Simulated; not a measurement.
# AlO (doublet): wave-function methods side by side at distance Al1–O2 = 2.565 Å, 6-31G

How much of the correlation energy of AlO (doublet) does each wave-function method recover here?

Program: an electronic-structure code, Gaussian basis. Level of theory: 6-31G, core rule «outside noble gas», up to 6 orbitals frozen. These are calculated values, not measurements.

Plan: UHF; CCSD(T) on ROHF; CCSD(T) on UHF; BCCD(T) on ROHF; CISD; CCSDT(Q) on ROHF; CCSDT(Q) on UHF; CISDTQ; CCSDTQ on ROHF; CCSDTQ on UHF; CASSCF and MRCISD+Q, 3 electrons in 3 orbitals; CASSCF and NEVPT2, 3 electrons in 3 orbitals; Full CI.

33 further runs of the same task are left out: 13 for a known fault of the program, 15 that didn't finish, 5 set aside as unsound or not needed.

### 1 The system

The geometry derives from a PBE0/def2-TZVP stationary point (not a proven minimum). One bond is set to the value named and the two fragments are kept rigid.

2 atoms, charge 0, spin multiplicity 2.

Atoms are counted from 1 here; the program's logs count them from 0.

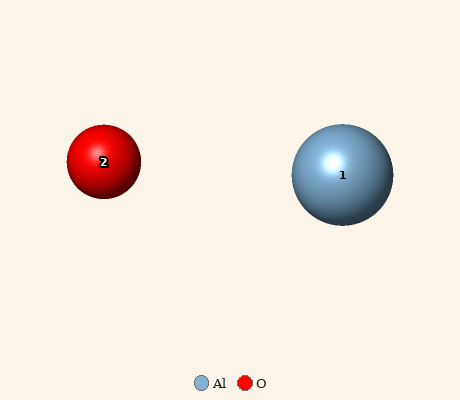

The structure; aluminium light blue, oxygen red; atoms are numbered from 1 in the order of the file.

In the tables R marks a restricted open-shell determinant and U an unrestricted one; 'pair' is the active space of 3 electrons in 3 orbitals; energies count from the table's Hartree-Fock row.

### 2 UHF

File in.yaml:

```yaml
crystal:
  periodic: [false, false, false]
  atoms:
    - {symbol: Al, position_ang: [0.000000, 0.000000, 0.000000]}
    - {symbol: O, position_ang: [0.000000, 0.000000, 2.565000]}
basis:
  gaussian: {orbitals: 6-31G}
magnetization: {spin_polarized: true, initial_magnetization: 1}
hamiltonian: {xc: hf}
output: {orbitals: {seedname: orbitals}}
```

Command:

```
$ dft run in.yaml --threads 1 --pin off --events-out ev --progress --plain --max-ram 2393MiB
```

Standard output (excerpt; [...] marks lines left out):

```text
Functional definition: HF
  name "HF"
  cite "Fock, Z. Phys. 61, 126 (1930) doi:10.1007/BF01340294"
  parent pbe
[...]
213 factors; integrals over basis functions are off by at most 2.2e-4 eV
[...]
mean field -8616.49490411 eV, -316.6503472561 hartree, gradient 1.8e-5 eV, S^2 1.120778; 14 other end points of the search recorded, 0 dependent functions left out
reference -8616.49490411 eV, -316.6503472561 hartree; 11, 10 occupied and 11, 12 virtual orbitals, 213 factors
Total energy: -8616.49490411 eV, -316.6503472561 hartree
```

Run time: 0.88 s. Hardware: 1 thread of Arm Neoverse V1, shared host.

From the report: ⟨S²⟩ of the determinant 1.121 (pure doublet: 0.75).

### 3 CCSD(T) on ROHF

File in.yaml:

```yaml
crystal:
  periodic: [false, false, false]
  atoms:
    - {symbol: Al, position_ang: [0.000000, 0.000000, 0.000000]}
    - {symbol: O, position_ang: [0.000000, 0.000000, 2.565000]}
basis:
  gaussian: {orbitals: 6-31G}
magnetization: {spin_polarized: false, initial_magnetization: 1}
correlation: {method: ccsd_t, electrons: outside_noble_gas}
```

The command is unchanged.

Standard output (excerpt; [...] marks lines left out):

```text
Functional definition: HF
  name "HF"
  cite "Fock, Z. Phys. 61, 126 (1930) doi:10.1007/BF01340294"
  parent pbe
[...]
213 factors; integrals over basis functions are off by at most 2.2e-4 eV
[...]
mean field -8616.30088371 eV, -316.6432171379 hartree, gradient 7.8e-7 eV, S^2 0.750000; 16 other end points of the search recorded, 0 dependent functions left out
[...]
determinant -8616.30088371 eV, -316.6432171379 hartree, with singles and doubles -8620.25320375 eV, -316.7884622204 hartree
determinant -8615.45714453 eV, -316.6122102950 hartree, with singles and doubles -8619.47571267 eV, -316.7598899500 hartree
determinant -8612.57684373 eV, -316.5063611927 hartree, with singles and doubles -8616.14700758 eV, -316.6375622942 hartree
determinant -8607.30898033 eV, -316.3127707837 hartree, with singles and doubles -8612.29111613 eV, -316.4958608973 hartree
6 core orbitals not correlated: weight in the atoms' cores, before any rotation towards them, 1.000 or more for the frozen orbitals, at most 0.000 for the correlated occupied ones
reference -8616.30088371 eV, -316.6432171379 hartree; 5, 4 occupied and 11, 12 virtual orbitals, 213 factors
second order -3.37660053 eV of doubles, -0.01363787 eV of singles
cycle   1  -3.95319261 eV  change   -8.7e-4 eV  update   4.5e-3
[...]
cycle  13  -3.96133002 eV  change   -3.9e-6 eV  update   5.3e-6
perturbative correction -0.12356889 eV, -0.0045410728 hartree
Total energy: -8620.38578261 eV, -316.7933344037 hartree
```

Wall time 1.7 s (1 thread of Arm Neoverse V1, shared host).

From the report: correlation -4.0849 eV; T1 0.049; largest double amplitude 0.11.

### 4 CCSD(T) on UHF

in.yaml, as its differences from that of step 3:

```diff
@@ -7,3 +7,3 @@
   gaussian: {orbitals: 6-31G}
-magnetization: {spin_polarized: false, initial_magnetization: 1}
+magnetization: {spin_polarized: true, initial_magnetization: 1}
 correlation: {method: ccsd_t, electrons: outside_noble_gas}
```

The command is unchanged.

Standard output (excerpt; [...] marks lines left out):

```text
Functional definition: HF
  name "HF"
  cite "Fock, Z. Phys. 61, 126 (1930) doi:10.1007/BF01340294"
  parent pbe
[...]
213 factors; integrals over basis functions are off by at most 2.2e-4 eV
[...]
mean field -8616.49490411 eV, -316.6503472561 hartree, gradient 5.9e-6 eV, S^2 1.120780; 32 other end points of the search recorded, 0 dependent functions left out
determinant -8616.49490411 eV, -316.6503472561 hartree, with singles and doubles -8620.25903760 eV, -316.7886766105 hartree
determinant -8616.11893408 eV, -316.6365306123 hartree, with singles and doubles -8620.34587651 eV, -316.7918678815 hartree
determinant -8616.01362204 eV, -316.6326604662 hartree, with singles and doubles -8619.31172076 eV, -316.7538633585 hartree
determinant -8615.72063093 eV, -316.6218932416 hartree, with singles and doubles -8618.20158349 eV, -316.7130665664 hartree
[...]
determinant -8613.81066715 eV, -316.5517033672 hartree, with singles and doubles -8617.08205877 eV, -316.6719247919 hartree
determinant -8613.69050792 eV, -316.5472875971 hartree, with singles and doubles -8617.04752383 eV, -316.6706556562 hartree
determinant -8611.49727730 eV, -316.4666878582 hartree, with no singles and doubles
6 core orbitals not correlated: weight in the atoms' cores, before any rotation towards them, 1.000 or more for the frozen orbitals, at most 0.000 for the correlated occupied ones
reference -8616.49490411 eV, -316.6503472561 hartree; 5, 4 occupied and 11, 12 virtual orbitals, 213 factors
second order -2.85660037 eV of doubles, -0.00000000 eV of singles
cycle   1  -3.78622481 eV  change    4.2e-6 eV  update   4.0e-6
cycle   2  -3.78622058 eV  change    4.2e-6 eV  update   2.9e-6
perturbative correction -0.07919108 eV, -0.0029102185 hartree
WARN: the results are in doubt because among natural orbitals full CI differs from the method by -0.090 eV
Total energy: -8620.36031577 eV, -316.7923985146 hartree
In doubt: among natural orbitals full CI differs from the method by -0.090 eV
```

It took 6.5 s on 1 thread of Arm Neoverse V1, shared host.

From the report: ⟨S²⟩ of the determinant 1.121 (pure doublet: 0.75); correlation -3.8654 eV; T1 0.081; largest double amplitude 0.10. Mind the lines of doubt at the end of the log.

### 5 BCCD(T) on ROHF

File in.yaml:

```yaml
crystal:
  periodic: [false, false, false]
  atoms:
    - {symbol: Al, position_ang: [0.000000, 0.000000, 0.000000]}
    - {symbol: O, position_ang: [0.000000, 0.000000, 2.565000]}
basis:
  gaussian: {orbitals: 6-31G}
magnetization: {spin_polarized: false, initial_magnetization: 1}
correlation: {method: bccd_t, electrons: outside_noble_gas}
```

Launched as before.

Standard output (excerpt; [...] marks lines left out):

```text
Functional definition: HF
  name "HF"
  cite "Fock, Z. Phys. 61, 126 (1930) doi:10.1007/BF01340294"
  parent pbe
[...]
213 factors; integrals over basis functions are off by at most 2.2e-4 eV
[...]
mean field -8616.30088371 eV, -316.6432171379 hartree, gradient 7.8e-7 eV, S^2 0.750000; 16 other end points of the search recorded, 0 dependent functions left out
[...]
determinant -8616.30088371 eV, -316.6432171379 hartree, with singles and doubles -8620.25320375 eV, -316.7884622204 hartree
determinant -8615.45714453 eV, -316.6122102950 hartree, with singles and doubles -8619.47571267 eV, -316.7598899500 hartree
determinant -8612.57684373 eV, -316.5063611927 hartree, with singles and doubles -8616.14700758 eV, -316.6375622942 hartree
determinant -8607.30898033 eV, -316.3127707837 hartree, with singles and doubles -8612.29111613 eV, -316.4958608973 hartree
6 core orbitals not correlated: weight in the atoms' cores, before any rotation towards them, 1.000 or more for the frozen orbitals, at most 0.000 for the correlated occupied ones
reference -8616.30088371 eV, -316.6432171379 hartree; 5, 4 occupied and 11, 12 virtual orbitals, 213 factors
second order -3.37660053 eV of doubles, -0.01363787 eV of singles
cycle   1  -3.88929722 eV  change    6.3e-2 eV  update   3.6e-2
[...]
cycle  15  -3.90923698 eV  change    3.8e-6 eV  update   5.1e-6
perturbative correction -0.17231681 eV, -0.0063325261 hartree
Total energy: -8620.38243751 eV, -316.7932114732 hartree
```

It took 1.5 s on 1 thread of Arm Neoverse V1, shared host.

From the report: correlation -4.0816 eV; largest double amplitude 0.09.

### 6 CISD

in.yaml, as its differences from that of step 5:

```diff
@@ -8,2 +8,2 @@
 magnetization: {spin_polarized: false, initial_magnetization: 1}
-correlation: {method: bccd_t, electrons: outside_noble_gas}
+correlation: {active_space: {ras: {orbitals: [4, 1, 11], electrons: 9, max_holes: 2, max_particles: 2}, fixed_orbitals: true}}
```

The command is unchanged.

Standard output (excerpt; [...] marks lines left out):

```text
Functional definition: HF
  name "HF"
  cite "Fock, Z. Phys. 61, 126 (1930) doi:10.1007/BF01340294"
  parent pbe
[...]
213 factors; integrals over basis functions are off by at most 2.2e-4 eV
[...]
mean field -8616.30088371 eV, -316.6432171379 hartree, gradient 7.8e-7 eV, S^2 0.750000; 16 other end points of the search recorded, 0 dependent functions left out
reference -8616.30088371 eV, -316.6432171379 hartree; 11, 10 occupied and 11, 12 virtual orbitals, 213 factors
state -8619.99959906 eV, -316.7791424200 hartree
Total energy: -8619.99959906 eV, -316.7791424200 hartree
```

Wall time 0.96 s (1 thread of Arm Neoverse V1, shared host).

From the report: 1,524 determinants.

### 7 CCSDT(Q) on ROHF

in.yaml, as its differences from that of step 6:

```diff
@@ -8,2 +8,2 @@
 magnetization: {spin_polarized: false, initial_magnetization: 1}
-correlation: {active_space: {ras: {orbitals: [4, 1, 11], electrons: 9, max_holes: 2, max_particles: 2}, fixed_orbitals: true}}
+correlation: {method: ccsdt_q, electrons: outside_noble_gas}
```

Same command.

Standard output (excerpt; [...] marks lines left out):

```text
Functional definition: HF
  name "HF"
  cite "Fock, Z. Phys. 61, 126 (1930) doi:10.1007/BF01340294"
  parent pbe
[...]
378 factors; integrals over basis functions are off by at most 3.8e-8 eV
[...]
mean field -8616.30092456 eV, -316.6432186390 hartree, gradient 8.5e-7 eV, S^2 0.750000; 16 other end points of the search recorded, 0 dependent functions left out
[...]
determinant -8616.30092456 eV, -316.6432186390 hartree, with singles and doubles -8620.25330518 eV, -316.7884659478 hartree
determinant -8615.45720699 eV, -316.6122125902 hartree, with singles and doubles -8619.47584285 eV, -316.7598947342 hartree
determinant -8612.57697473 eV, -316.5063660071 hartree, with singles and doubles -8616.14717902 eV, -316.6375685948 hartree
determinant -8607.30913076 eV, -316.3127763117 hartree, with singles and doubles -8612.29131892 eV, -316.4958683497 hartree
6 core orbitals not correlated: weight in the atoms' cores, before any rotation towards them, 1.000 or more for the frozen orbitals, at most 0.000 for the correlated occupied ones
reference -8616.30092456 eV, -316.6432186390 hartree; 5, 4 occupied and 11, 12 virtual orbitals, 378 factors
second order -3.37667751 eV of doubles, -0.01363747 eV of singles
cycle   1  -3.55265134 eV  change   -1.6e-1 eV  update   1.4e-1
[...]
cycle  33  -4.11462312 eV  change    6.2e-7 eV  update   6.5e-7
perturbative correction -0.02419894 eV, -0.0008892945 hartree
Total energy: -8620.43974661 eV, -316.7953175441 hartree
```

Wall time 4.9 s (1 thread of Arm Neoverse V1, shared host).

From the report: correlation -4.1388 eV; T1 0.052; largest double amplitude 0.12.

### 8 CCSDT(Q) on UHF

in.yaml, as its differences from that of step 7:

```diff
@@ -7,3 +7,3 @@
   gaussian: {orbitals: 6-31G}
-magnetization: {spin_polarized: false, initial_magnetization: 1}
+magnetization: {spin_polarized: true, initial_magnetization: 1}
 correlation: {method: ccsdt_q, electrons: outside_noble_gas}
```

The command is unchanged.

Standard output (excerpt; [...] marks lines left out):

```text
Functional definition: HF
  name "HF"
  cite "Fock, Z. Phys. 61, 126 (1930) doi:10.1007/BF01340294"
  parent pbe
[...]
378 factors; integrals over basis functions are off by at most 3.8e-8 eV
[...]
mean field -8616.49496063 eV, -316.6503493330 hartree, gradient 5.4e-6 eV, S^2 1.120809; 31 other end points of the search recorded, 0 dependent functions left out
determinant -8616.49496063 eV, -316.6503493330 hartree, with singles and doubles -8620.25913745 eV, -316.7886802799 hartree
determinant -8616.11900273 eV, -316.6365331351 hartree, with singles and doubles -8620.34618483 eV, -316.7918792119 hartree
determinant -8616.01370629 eV, -316.6326635622 hartree, with singles and doubles -8619.31184971 eV, -316.7538680973 hartree
determinant -8615.72072216 eV, -316.6218965942 hartree, with singles and doubles -8618.20171961 eV, -316.7130715687 hartree
[...]
determinant -8614.65793371 eV, -316.5828398391 hartree, with singles and doubles -8618.17708644 eV, -316.7121663164 hartree
determinant -8613.81077978 eV, -316.5517075061 hartree, with singles and doubles -8617.08219464 eV, -316.6719297848 hartree
determinant -8613.69060854 eV, -316.5472912945 hartree, with singles and doubles -8617.04773151 eV, -316.6706632883 hartree
determinant -8611.49738088 eV, -316.4666916648 hartree, with no singles and doubles
6 core orbitals not correlated: weight in the atoms' cores, before any rotation towards them, 1.000 or more for the frozen orbitals, at most 0.000 for the correlated occupied ones
reference -8616.49496063 eV, -316.6503493330 hartree; 5, 4 occupied and 11, 12 virtual orbitals, 378 factors
second order -2.85662158 eV of doubles, -0.00000000 eV of singles
cycle   1  -3.16547141 eV  change   -3.1e-1 eV  update   1.0e-1
[...]
cycle  34  -3.92806258 eV  change   -2.4e-7 eV  update   3.9e-7
perturbative correction -0.03157409 eV, -0.0011603262 hartree
Total energy: -8620.45459729 eV, -316.7958632966 hartree
```

Run time: 11 s. Hardware: 1 thread of Arm Neoverse V1, shared host.

From the report: ⟨S²⟩ of the determinant 1.121 (pure doublet: 0.75); correlation -3.9596 eV; T1 0.091; largest double amplitude 0.11.

### 9 CISDTQ

File in.yaml:

```yaml
crystal:
  periodic: [false, false, false]
  atoms:
    - {symbol: Al, position_ang: [0.000000, 0.000000, 0.000000]}
    - {symbol: O, position_ang: [0.000000, 0.000000, 2.565000]}
basis:
  gaussian: {orbitals: 6-31G}
magnetization: {spin_polarized: false, initial_magnetization: 1}
correlation: {active_space: {ras: {orbitals: [4, 1, 11], electrons: 9, max_holes: 4, max_particles: 4}, fixed_orbitals: true}}
```

Launched as before.

Standard output (excerpt; [...] marks lines left out):

```text
Functional definition: HF
  name "HF"
  cite "Fock, Z. Phys. 61, 126 (1930) doi:10.1007/BF01340294"
  parent pbe
[...]
213 factors; integrals over basis functions are off by at most 2.2e-4 eV
[...]
mean field -8616.30088371 eV, -316.6432171379 hartree, gradient 7.8e-7 eV, S^2 0.750000; 16 other end points of the search recorded, 0 dependent functions left out
reference -8616.30088371 eV, -316.6432171379 hartree; 11, 10 occupied and 11, 12 virtual orbitals, 213 factors
state -8620.41600427 eV, -316.7944450289 hartree
Total energy: -8620.41600427 eV, -316.7944450289 hartree
```

It took 7 s on 1 thread of Arm Neoverse V1, shared host.

From the report: 130,736 determinants.

### 10 CCSDTQ on ROHF

in.yaml, as its differences from that of step 9:

```diff
@@ -8,2 +8,2 @@
 magnetization: {spin_polarized: false, initial_magnetization: 1}
-correlation: {active_space: {ras: {orbitals: [4, 1, 11], electrons: 9, max_holes: 4, max_particles: 4}, fixed_orbitals: true}}
+correlation: {method: ccsdtq, electrons: outside_noble_gas}
```

Same command.

Standard output (excerpt; [...] marks lines left out):

```text
Functional definition: HF
  name "HF"
  cite "Fock, Z. Phys. 61, 126 (1930) doi:10.1007/BF01340294"
  parent pbe
[...]
378 factors; integrals over basis functions are off by at most 3.8e-8 eV
[...]
mean field -8616.30092456 eV, -316.6432186390 hartree, gradient 8.5e-7 eV, S^2 0.750000; 16 other end points of the search recorded, 0 dependent functions left out
[...]
determinant -8616.30092456 eV, -316.6432186390 hartree, with singles and doubles -8620.25330518 eV, -316.7884659478 hartree
determinant -8615.45720699 eV, -316.6122125902 hartree, with singles and doubles -8619.47584285 eV, -316.7598947342 hartree
determinant -8612.57697473 eV, -316.5063660071 hartree, with singles and doubles -8616.14717902 eV, -316.6375685948 hartree
determinant -8607.30913076 eV, -316.3127763117 hartree, with singles and doubles -8612.29131892 eV, -316.4958683497 hartree
6 core orbitals not correlated: weight in the atoms' cores, before any rotation towards them, 1.000 or more for the frozen orbitals, at most 0.000 for the correlated occupied ones
reference -8616.30092456 eV, -316.6432186390 hartree; 5, 4 occupied and 11, 12 virtual orbitals, 378 factors
second order -3.37667751 eV of doubles, -0.01363747 eV of singles
cycle   1  -3.55265134 eV  change   -1.6e-1 eV  update   1.4e-1
[...]
cycle  42  -4.13665886 eV  change    2.3e-7 eV  update   3.6e-7
Total energy: -8620.43758342 eV, -316.7952380483 hartree
```

Run time: 46 s. Hardware: 1 thread of Arm Neoverse V1, shared host; peak memory 0.29 GiB.

From the report: correlation -4.1367 eV; T1 0.052; largest double amplitude 0.12.

### 11 CCSDTQ on UHF

in.yaml, as its differences from that of step 10:

```diff
@@ -7,3 +7,3 @@
   gaussian: {orbitals: 6-31G}
-magnetization: {spin_polarized: false, initial_magnetization: 1}
+magnetization: {spin_polarized: true, initial_magnetization: 1}
 correlation: {method: ccsdtq, electrons: outside_noble_gas}
```

Same command.

Standard output (excerpt; [...] marks lines left out):

```text
Functional definition: HF
  name "HF"
  cite "Fock, Z. Phys. 61, 126 (1930) doi:10.1007/BF01340294"
  parent pbe
[...]
378 factors; integrals over basis functions are off by at most 3.8e-8 eV
[...]
mean field -8616.49496063 eV, -316.6503493330 hartree, gradient 5.4e-6 eV, S^2 1.120809; 31 other end points of the search recorded, 0 dependent functions left out
determinant -8616.49496063 eV, -316.6503493330 hartree, with singles and doubles -8620.25913745 eV, -316.7886802799 hartree
determinant -8616.11900273 eV, -316.6365331351 hartree, with singles and doubles -8620.34618483 eV, -316.7918792119 hartree
determinant -8616.01370629 eV, -316.6326635622 hartree, with singles and doubles -8619.31184971 eV, -316.7538680973 hartree
determinant -8615.72072216 eV, -316.6218965942 hartree, with singles and doubles -8618.20171961 eV, -316.7130715687 hartree
[...]
determinant -8614.65793371 eV, -316.5828398391 hartree, with singles and doubles -8618.17708644 eV, -316.7121663164 hartree
determinant -8613.81077978 eV, -316.5517075061 hartree, with singles and doubles -8617.08219464 eV, -316.6719297848 hartree
determinant -8613.69060854 eV, -316.5472912945 hartree, with singles and doubles -8617.04773151 eV, -316.6706632883 hartree
determinant -8611.49738088 eV, -316.4666916648 hartree, with no singles and doubles
6 core orbitals not correlated: weight in the atoms' cores, before any rotation towards them, 1.000 or more for the frozen orbitals, at most 0.000 for the correlated occupied ones
reference -8616.49496063 eV, -316.6503493330 hartree; 5, 4 occupied and 11, 12 virtual orbitals, 378 factors
second order -2.85662158 eV of doubles, -0.00000000 eV of singles
cycle   1  -3.16547141 eV  change   -3.1e-1 eV  update   1.0e-1
[...]
cycle  38  -3.94290383 eV  change    6.1e-7 eV  update   1.0e-6
Total energy: -8620.43786445 eV, -316.7952483761 hartree
```

Wall time 50 s (1 thread of Arm Neoverse V1, shared host); peak memory 0.29 GiB.

From the report: ⟨S²⟩ of the determinant 1.121 (pure doublet: 0.75); correlation -3.9429 eV; T1 0.091; largest double amplitude 0.11.

(Continued in part 2 of 2.)
